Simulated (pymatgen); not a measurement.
# Sc₂S₃: powder lines when the lattice is scaled

Sc₂S₃, orthorhombic, space group Fddd (No. 70), a = 7.424 Å, b = 10.428 Å and c = 22.147 Å (computed by DFT). Kinematic patterns for X-rays of 0.4592 Å, computed for this cell and for copies with all axes scaled by −2.0 % and −1.0 %.

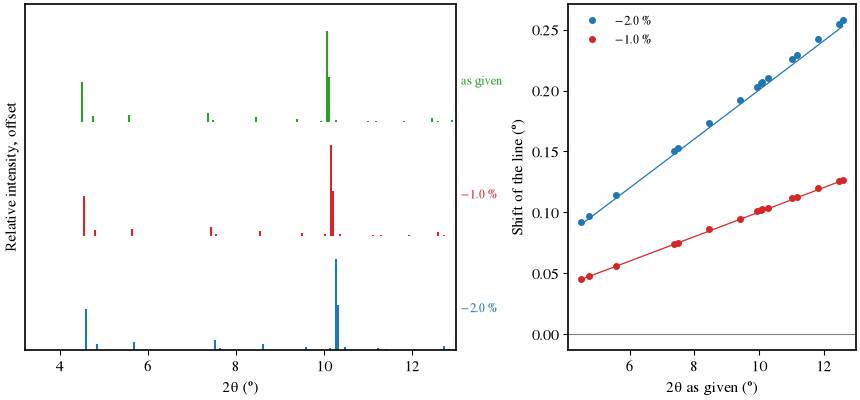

When every axis shrinks by 2.0 %, (111) at 4.51° moves by 0.09° and (242) at 12.59° by 0.26°. Differentiating Bragg's law gives Δ(2θ) = −2 tan θ · Δd/d (the curves on the right), so the same strain shifts lines at high angles most. That's why lattice constants are best taken from them. The structure is taken as given: this run doesn't tell whether it is the form that the compound takes at room conditions.

Wall times of the underlying runs (pymatgen, X-ray powder pattern, Sc2S3): 3 runs, 1.5 to 1.6 s each, on 1 thread of Arm Neoverse V1, shared host.
